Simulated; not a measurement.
# Bands of MoSe₂ along high-symmetry lines

Three layers of MoSe₂; a = 3.292 Å in the plane. The plot shows bands calculated with the PBEsol functional and spin–orbit coupling (a plane-wave cutoff of 420 eV and 12 × 12 × 1 k-points). Zero is the top of the valence band.

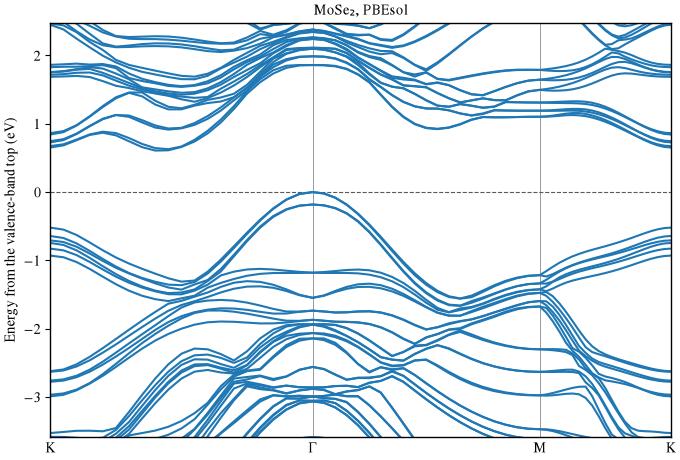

On the lines shown, the highest filled state is at Γ, the lowest empty one between K and Γ (about 40 % of the way from K). The gap between them is 0.61 eV and indirect; the smallest vertical gap is 1.17 eV, at K. PBEsol as a rule gives too small a gap, so the measured one is probably larger.

```
point  highest filled (eV)  lowest empty (eV)  difference (eV)
    K                −0.52               0.65             1.17
    Γ                 0.00               1.86             1.86
    M                −1.22               1.10             2.32
```

Run time: 7.5 min on 4 threads of Arm Neoverse V2, shared host (SCF and bands, PBEsol, spin-orbit, MoSe2, 9 atoms, k-mesh 12×12×1, cutoff 420 eV).
